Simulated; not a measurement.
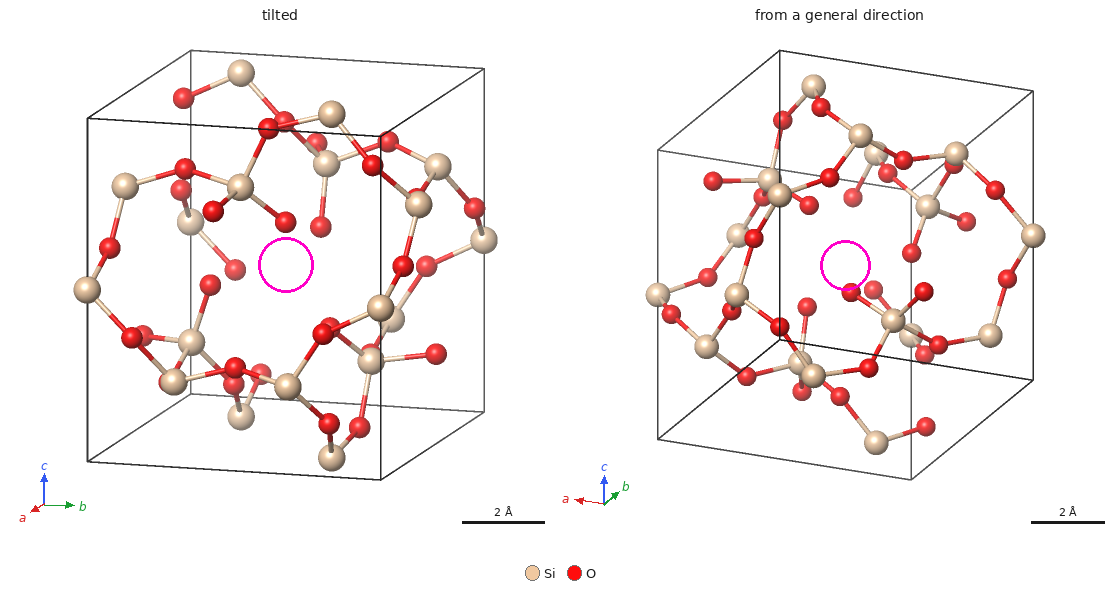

A ball-and-stick rendering, viewed slightly off an axis and from a general direction. Thin lines show the supercell, with boundary atoms drawn in all their periodic places. The host is SiO2, in a cell of 36 sites, and the cell carries a charge of -3. A ring marks the defect's site.

How does this supercell depart from the perfect host?

A silicon vacancy. Around the empty site lie four O at about 1.9 to 2.0 Å.

Calculation details: unnamed code, DFT PBE, scalar-relativistic, plane waves, PAW; plane waves up to 420 eV, a 2×2×2 k-point grid, Gaussian smearing of 0.01 eV, collinear spins.

Is the defect spin-polarised?

Yes, a net moment of 1.0 μB per cell in this solution.

The atoms were relaxed in the host's cell with the program, DFT PBE, scalar-relativistic, plane waves, PAW.

Cost: the PBE relaxation behind this (35 atoms in its input) took 6 min of wall time on 4 threads of Intel Xeon at 2.5 GHz (Skylake/Cascade Lake), with a peak memory of 1.5 GiB. The machine was shared, and the program was a development build.
